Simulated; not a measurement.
# Phonons of Zn

Zinc (Zn, space group P6₃/mmc, No. 194), with a = 2.606 Å and c = 4.869 Å. Frequencies computed with PBE+D3(BJ) from force constants that density-functional perturbation theory gave on 6 × 6 × 2 wavevectors (a plane-wave cutoff of 420 eV and 24 × 24 × 10 k-points), at the computed lattice constants. The density of states beside it is slightly smoothed.

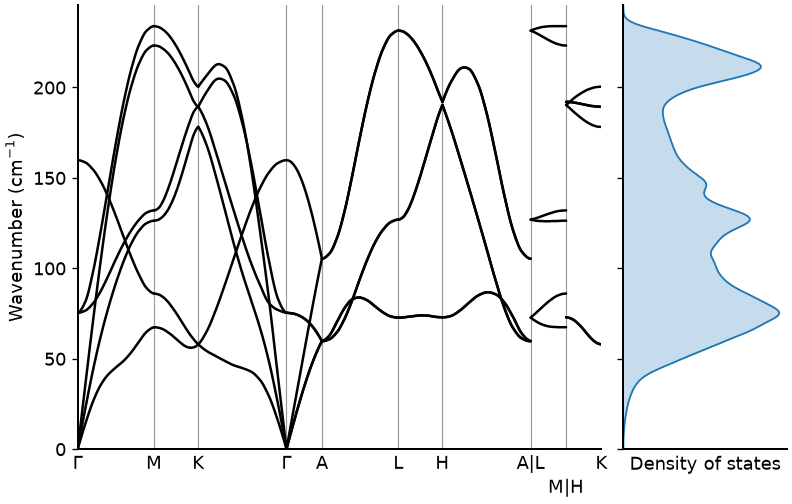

With two atoms in the primitive cell there are six branches, three of them acoustic. The highest frequency on these lines is 234 cm⁻¹, at M. Half of the modes lie below 122 cm⁻¹. Along Γ–A, for example, the two lowest branches coincide: they are the transverse acoustic pair, which reaches 59.7 cm⁻¹ at A.

| point | frequencies (cm⁻¹) |
| --- | --- |
| Γ | 0.0 (3×), 75.4 (2×), 160 |
| M | 67.4, 86.0, 126, 132, 223, 234 |
| K | 57.9 (2×), 178, 189 (2×), 200 |
| A | 59.7 (4×), 105 (2×) |
| L | 72.7 (2×), 127 (2×), 231 (2×) |
| H | 72.9 (2×), 190 (2×), 192 (2×) |

Run time: 11 min on 4 threads of Arm Neoverse V2, shared host (DFPT phonons, PBE+D3(BJ), Zn, 2 atoms, k-mesh 24×24×10, cutoff 420 eV, q-mesh 6×6×2).
